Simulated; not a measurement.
# N_H (−2) in a 96-atom cell of MgH2 (Pbcn), part 2 of 2

How does the lattice of MgH2 (Pbcn) respond to N_H at charge −2, and which states lie at the filling edge? The model is a cell of 96 host atoms with 1 H taken out and 1 N put in.

Plane-wave PAW DFT, LDA; relaxation and single points of a defect supercell at fixed charge in a uniform background.

So far: The structure; Geometry, LDA.

**3. Levels and charges at this geometry**

Level of this step: plane-wave PAW DFT, LDA; single point of a charged defect supercell on the structure relaxed with LDA.

This run also reports how far each state near the gap is spread.

File qm2.point/input.yaml:

```yaml
crystal:
  checkpoint: "../qm2.relax.run"
  host: checkpoint
total_charge: -2
basis:
  ecutwfc: 420
  xc_grid: 2
hamiltonian:
  xc: lda
kpoints:
  mp_grid: { grid: [1, 1, 1], shift: [0.25, 0.25, 0.25] }
scf:
  occupations: { method: fixed }
  max_iter: 100
output:
  forces: true
  eigenvalues: true
  charged_corrections:
    epsilon: [4.33, 4.44, 4.44]
    static_epsilon: [11.73, 11.23, 11.76]
    defect_position: [0.636154, 0.445534, 0.540094]
  eigenstates: { localisation: true }
  populations: true
checkpoint:
  write: "../qm2.point.run"
  compress: false
  write_wavefunctions: false
  write_every: 100000
```

Run with:

```
$ dft run input.yaml --threads 4 --pin off --max-ram 6594MiB --backend cpu --events-out ev --progress --plain --runs-dir out
```

Numbers of over 12 decimals in the logs are rounded to 6 here.

The program printed:

```text
[...]
crystal.checkpoint: the structure is that of <dir>, a `relax` run, at its step 7: its result, under lda at a charge of -2 e; 96 atoms read, 0 with a starting moment; no density is read with it (checkpoint.read); crystal.structure_sha256 for this input is
[...]
Crystal: 96 atoms, lattice volume = 914.455 Å³
Basis set: ecut = 420 eV, 17855 PW (Γ), exchange–correlation on 120×144×144 points (8 copies of the dense FFT grid, shifted against one another)
Bands: 291, of which v1, the nominal top of the filled ones, is band 195 counted from 1 (194 counted from 0)
Symmetry: 1 space group operations
[...]
k-points: 1
[...]
SCF iter   1: F=—  HF=-62220.436001 eV  |F-HF|=—  |Δ(HF+E_count)|=         —  Δρ=2.02e-2  dr2=2.01e0  ethr=1.77e-3  ⟨swp⟩=5.0  Hψ=935  notcnv=0  defer=90
[...]
SCF iter   8: F=-62219.319146 eV  HF=-62219.319146 eV  |F-HF|=3.67e-9  |Δ(HF+E_count)|=   1.56e-8  Δρ=1.19e-6  dr2=8.57e-9  ethr=2.56e-11  ⟨swp⟩=16.0  Hψ=2005  notcnv=0
SCF 1 converged in 8 iterations: F = -62219.319146 eV  dr2 = 8.57e-9
[...]
SCF converged after 8 iterations
Free energy (F): -62219.319146 eV
[...]
Internal energy: -62219.319146 eV  (E = F + TS)
E sigma→0 (E₀):  -62219.319146 eV
Fermi energy:    3.705426 eV
[...]
--- Forces (eV/Å), atoms counted from 1 ---
  atom   1  Mg     0.00016558    -0.00027028     0.00145696
  atom   2  Mg    -0.00000118    -0.00023225    -0.00034574
  [... 46 atoms left out ...]
  atom  49  Mg    -0.00272216     0.00145786     0.00534814
  [... 5 atoms left out ...]
  atom  55  H      0.00034687    -0.00114064    -0.00048674
  [... 6 atoms left out ...]
  atom  62  Mg    -0.00000324    -0.00025141     0.00087351
  [... 2 atoms left out ...]
  atom  65  H      0.00113034     0.00050054     0.00138292
  [... 2 atoms left out ...]
  atom  68  N      0.00289369     0.00144669    -0.00316343
  [... 1 atom left out ...]
  atom  70  H      0.00010088    -0.00126275    -0.00002702
  [... 5 atoms left out ...]
  atom  76  Mg    -0.00216560    -0.00203965     0.00225723
  [... 4 atoms left out ...]
  atom  81  H      0.00245446     0.00269273    -0.00260605
  [... 5 atoms left out ...]
  atom  87  Mg    -0.00232041    -0.00277736    -0.00249556
  [... 8 atoms left out ...]
  atom  96  H     -0.00119108     0.00101826     0.00117322
  max |Σ_I F_I| component: 2.35e-6 eV/Å
[...]
F Makov-Payne    = n/a  (the rows are of the electrons' constant alone; dft place-levels tells what screens the charge)
[...]
--- Band table (eV) ---
[...]
--- Löwdin populations: 96 sites ---
  site symbol       q [e]
     0     Mg      8.5864
     1     Mg      8.5888
  [... 46 atoms left out ...]
    48     Mg      8.5799
  [... 5 atoms left out ...]
    54      H      1.6628
  [... 6 atoms left out ...]
    61     Mg      8.5760
  [... 2 atoms left out ...]
    64      H      1.6572
  [... 2 atoms left out ...]
    67      N      6.8757
  [... 1 atom left out ...]
    69      H      1.6598
  [... 5 atoms left out ...]
    75     Mg      8.5652
  [... 4 atoms left out ...]
    80      H      1.6547
  [... 5 atoms left out ...]
    86     Mg      8.5753
  [... 8 atoms left out ...]
    95      H      1.6701
  spilling = 0.008542 (of n_electrons = 390.000000)
```

The job ended after 16 s (4 threads of Arm Neoverse V2, shared host; peak memory 1.5 GiB; 62 s of CPU time).

Reading the cycles: dr2 is the Hartree energy of the density residual (eV), the measure of convergence; HF is the Harris–Foulkes estimate of the energy, which meets the free energy F at convergence.

From eigenstates.tsv, first k-point; energies on the run's zero. The participation number counts the atoms that a state is spread over, of 96; bands count from 0.

| spin | band | energy (eV) | occupation | participation | largest share on | share |
| --- | --- | --- | --- | --- | --- | --- |
| both | 189 | 2.182 | 2.00 | 44.4 | H35 | 0.05 |
| both | 190 | 2.242 | 2.00 | 42.2 | H36 | 0.07 |
| both | 191 | 2.314 | 2.00 | 38.3 | H35 | 0.06 |
| both | 192 | 3.371 | 2.00 | 3.6 | N68 | 0.51 |
| both | 193 | 3.636 | 2.00 | 3.1 | N68 | 0.56 |
| both | 194 | 3.705 | 2.00 | 3.0 | N68 | 0.57 |
| both | 195 | 6.263 | 0.00 | 79.2 | H32 | 0.02 |
| both | 196 | 6.445 | 0.00 | 87.2 | H10 | 0.02 |
| both | 197 | 6.609 | 0.00 | 86.3 | H60 | 0.02 |
| both | 198 | 6.754 | 0.00 | 81.5 | H21 | 0.02 |
| both | 199 | 6.860 | 0.00 | 82.9 | H32 | 0.02 |

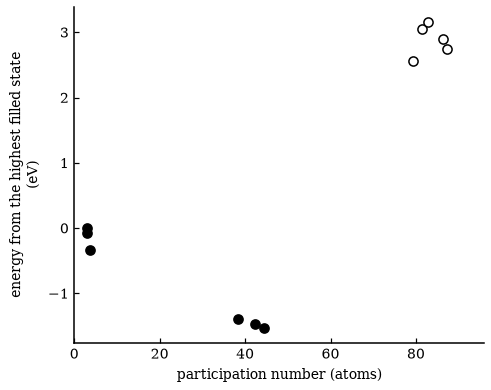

States next to the filling edge at the first k-point: energy against spread. Filled marks are occupied, open marks empty.

Under LDA at one point at (¼, ¼, ¼), the highest filled state is spread over 3 of 96 atoms, and the lowest empty one, 2.56 eV above it, is spread over 79 of 96 atoms.

Löwdin populations of the atoms near the centre, and their excess over far atoms of the same element, which can also hold differences between inequivalent host sites (the log counts sites from 0):

| atom | distance from the centre (Å) | electrons | excess |
| --- | --- | --- | --- |
| N68 | 0.64 | 6.876 | - |
| Mg62 | 1.76 | 8.576 | -0.015 |
| Mg49 | 1.80 | 8.580 | -0.011 |
| Mg87 | 1.90 | 8.575 | -0.016 |
| H81 | 2.55 | 1.655 | -0.014 |
| Mg76 | 2.61 | 8.565 | -0.026 |
| H70 | 2.65 | 1.660 | -0.009 |
| H65 | 2.65 | 1.657 | -0.012 |

**4. A faulty input**

The same state is set up once more, with less care.

File qm2.try0/input.yaml:

```yaml
crystal:
  lattice:
    - [8.84084502, 0.0, 0.0]
    - [0.0, 10.67891603, 0.0]
    - [0.0, 0.0, 9.68592631]
  atoms:
    - { symbol: Xx, position: [0.25245313, 0.4148834, 0.3759053] }
    - { symbol: Mg, position: [-0.00131241, 0.33609037, 0.12777513] }
    - { symbol: Mg, position: [0.24987479, 0.08249876, 0.12710783] }
    - { symbol: Mg, position: [-0.00310503, 0.16535597, 0.37497061] }
    - { symbol: H, position: [0.36319814, 0.44269029, 0.2102] }
    - { symbol: H, position: [0.11606115, 0.29978952, 0.28970261] }
    - { symbol: H, position: [0.36514181, 0.28756622, 0.46145845] }
    - { symbol: H, position: [0.13477021, 0.44608156, 0.03945481] }
    - { symbol: H, position: [0.36577293, 0.05026291, 0.45951427] }
    - { symbol: H, position: [0.11531278, 0.19644246, 0.04010668] }
    - { symbol: H, position: [0.38693991, 0.19404823, 0.20660865] }
    - { symbol: H, position: [0.13466756, 0.04981242, 0.29211612] }
    - { symbol: Mg, position: [0.24605025, 0.41676237, 0.87632524] }
    - { symbol: Mg, position: [-0.00634258, 0.33805547, 0.6210789] }
    - { symbol: Mg, position: [0.2506698, 0.08767716, 0.62263456] }
    - { symbol: Mg, position: [-0.00090143, 0.16785464, 0.87527874] }
    - { symbol: H, position: [0.35656747, 0.44346622, 0.71776361] }
    - { symbol: H, position: [0.1111923, 0.30452733, 0.78832582] }
    - { symbol: H, position: [0.38317232, 0.30433367, 0.96258316] }
    - { symbol: H, position: [0.13827767, 0.4425543, 0.54236389] }
    - { symbol: H, position: [0.3636655, 0.05582696, 0.95900565] }
    - { symbol: H, position: [0.10683086, 0.19439655, 0.54229123] }
    - { symbol: H, position: [0.38477658, 0.20012654, 0.70763132] }
    - { symbol: H, position: [0.13475374, 0.05509106, 0.78971576] }
    - { symbol: Mg, position: [0.25530649, 0.90996562, 0.37857457] }
    - { symbol: Mg, position: [5.724e-05, 0.83185523, 0.12773216] }
    - { symbol: Mg, position: [0.2516402, 0.58502758, 0.12846209] }
    - { symbol: Mg, position: [0.01081653, 0.66085452, 0.37796263] }
    - { symbol: H, position: [0.36428721, 0.94222849, 0.2097707] }
    - { symbol: H, position: [0.12297121, 0.79794632, 0.28849095] }
    - { symbol: H, position: [0.39114445, 0.79864719, 0.46261687] }
    - { symbol: H, position: [0.13348142, 0.94649478, 0.04049879] }
    - { symbol: H, position: [0.31141837, 0.57906367, 0.43424618] }
    - { symbol: H, position: [0.11688004, 0.69752762, 0.03739897] }
    - { symbol: H, position: [0.38915338, 0.68943652, 0.21822232] }
    - { symbol: H, position: [0.12049802, 0.54101927, 0.27580815] }
    - { symbol: Mg, position: [0.25159533, 0.91685608, 0.87611219] }
    - { symbol: Mg, position: [-0.0004679, 0.83309018, 0.62480959] }
    - { symbol: Mg, position: [0.26089426, 0.58060768, 0.62233696] }
    - { symbol: Mg, position: [4.816e-05, 0.66605245, 0.87168282] }
    - { symbol: H, position: [0.3640032, 0.94816944, 0.71056173] }
    - { symbol: H, position: [0.11337553, 0.80715777, 0.79197975] }
    - { symbol: H, position: [0.38428847, 0.80315128, 0.96456486] }
    - { symbol: H, position: [0.13624461, 0.94697141, 0.54123185] }
    - { symbol: H, position: [0.36573197, 0.5534244, 0.96293733] }
    - { symbol: H, position: [0.11781267, 0.69800852, 0.54751233] }
[... 2 lines left out ...]
    - { symbol: Mg, position: [0.73240384, 0.42347001, 0.37850047] }
    - { symbol: Mg, position: [0.50498969, 0.33677219, 0.12393408] }
    - { symbol: Mg, position: [0.74599257, 0.08141333, 0.1288919] }
    - { symbol: Mg, position: [0.49874131, 0.16752772, 0.37500015] }
[... 8 lines left out ...]
    - { symbol: Mg, position: [0.75079892, 0.41744968, 0.86951765] }
    - { symbol: Mg, position: [0.50083985, 0.34732448, 0.61638454] }
    - { symbol: Mg, position: [0.74729677, 0.08852309, 0.62364509] }
    - { symbol: Mg, position: [0.49816666, 0.17093791, 0.87195812] }
[... 3 lines left out ...]
    - { symbol: "N", position: [0.58733262, 0.48654945, 0.51637049] }
[... 4 lines left out ...]
    - { symbol: Mg, position: [0.74449148, 0.90712391, 0.38206127] }
    - { symbol: Mg, position: [0.50237011, 0.82332255, 0.13541331] }
    - { symbol: Mg, position: [0.75653934, 0.58363389, 0.1197297] }
    - { symbol: Mg, position: [0.51484187, 0.63087825, 0.40001343] }
[... 8 lines left out ...]
    - { symbol: Mg, position: [0.74836919, 0.91726134, 0.87717328] }
    - { symbol: Mg, position: [0.50337748, 0.83868405, 0.62368828] }
    - { symbol: Mg, position: [0.73661513, 0.58655925, 0.61904356] }
    - { symbol: Mg, position: [0.5005814, 0.66706564, 0.87652169] }
    - { symbol: H, position: [0.86232004, 0.94747221, 0.70940213] }
    - { symbol: H, position: [0.60894078, 0.81064395, 0.79466071] }
    - { symbol: H, position: [0.8851887, 0.80356041, 0.96077274] }
    - { symbol: H, position: [0.62766978, 0.960033, 0.5390343] }
    - { symbol: H, position: [0.87431577, 0.55011328, 0.96119164] }
    - { symbol: H, position: [0.64547231, 0.73487698, 0.53683832] }
    - { symbol: H, position: [0.88305898, 0.69711907, 0.70923326] }
    - { symbol: H, position: [0.64685955, 0.56397773, 0.80202233] }
  host:
    repeats: [2, 2, 2]
    atoms:
      - { symbol: Mg, position: [0.5, 0.83082507, 0.75] }
      - { symbol: Mg, position: [0.0, 0.66917493, 0.25] }
      # ... 10 more atoms of the perfect host
total_charge: -2
basis:
  ecutwfc: 420
  xc_grid: 2
hamiltonian:
  xc: lda
kpoints:
  mp_grid: { grid: [1, 1, 1], shift: [0.25, 0.25, 0.25] }
scf:
  occupations: { method: fixed }
  max_iter: 75
output:
  forces: true
  eigenvalues: true
  charged_corrections:
    epsilon: [4.33, 4.44, 4.44]
    static_epsilon: [11.73, 11.23, 11.76]
    defect_position: [0.636154, 0.445534, 0.540094]
```

The program printed:

```text
Error: YAML parse error: error: line 7 column 17: `Xx` is not an element symbol (H … Og, case-exact)
 --> <input>:7:17
  |
5 |     - [0.0, 0.0, 9.68592631]
6 |   atoms:
7 |     - { symbol: Xx, position: [0.25245313, 0.4148834, 0.3759053] }
  |                 ^ `Xx` is not an element symbol (H … Og, case-exact)
8 |     - { symbol: Mg, position: [-0.00131241, 0.33609037, 0.12777513] }
9 |     - { symbol: Mg, position: [0.24987479, 0.08249876, 0.12710783] }
  |
```

Wall time 0.01 s (4 threads); peak memory 0.09 GiB.

The program refused the input before any cycle.

The program's message: “Error: YAML parse error: error: line 7 column 17: `Xx` is not an element symbol (H … Og, case-exact)”

The fault put into the input: an unknown element.

What was changed: crystal.atoms[0].symbol = "Xx" (was "Mg").

From the caveats of place-levels on the LDA run of this state at one point at (¼, ¼, ¼), each cut to its opening words:

- charge −2: how wide its charge is, is not read beside other atoms or cores, and a band state would take no correction
- charge −2: its displacements don't fall off away from the defect: farther atoms stand 0.05 Å off the host's places

**5. What came out**

| Property | Result |
| --- | --- |
| charge | −2 |
| total moment | none, the run has no spin polarisation |
| energy gained in the first finished relaxation of this state as set up | 3.51 eV, from the randomly displaced start |
| largest displacement from the ideal sites | 0.63 Å |
| neighbours of N68 | Mg 1.93, Mg 1.97, Mg 1.97, Mg 2.01, H 2.63, H 2.71, H 2.72, H 2.75 Å |
| correction by place-levels, image charge and alignment (LDA) | 0.54 eV |
| move of N68 off its site | 0.63 Å |
| highest filled state at the first k-point | spread over 3 of 96 atoms |
| lowest empty state at the first k-point | 2.56 eV above it, spread over 79 of 96 atoms |

**Reading.** At charge −2 the cell relaxes by 3.51 eV from its start (a figure that depends in part on that start) in its first finished relaxation; after the last one (LDA) atoms stand up to 0.63 Å from the ideal sites; at the first k-point the highest filled state is spread over 3 of 96 atoms and the lowest empty one lies 2.56 eV above it. place-levels (LDA) holds charge −2 at 0 μB, and puts (−1/−2) at 2.65 eV (no change of the lowest state) above the valence top, with a gap of 3.32 eV. The energy fell by 3.507 eV from the randomly displaced start; against the sites as typed, N68 ends farthest off, by 0.63 Å, once the mean shift is taken out. N68 ends 0.64 Å from where it was put, so the defect's name tells the start alone. Limits: one k-point off the zone centre stands for the whole zone; the images are only 8.8 Å apart; LDA makes the gap too small and tends to spread out bound carriers.

[Logs are printed without paths, hosts, clocks, repeated set-up lines and the standing remarks that a program may print on its own settings, such as how far it seeks lower states.]

[Hosts, paths, dates, database ids (printed as entryN), source tags and the programs' standing remarks are cut or masked in the printed files.]

[A defect's name tells the site on which it was built; relaxed atoms can leave that site.]

[For some hosts the program warned that the k-mesh of the response run may be too coarse for force constants and the static dielectric constant; such warnings are not shown here.]
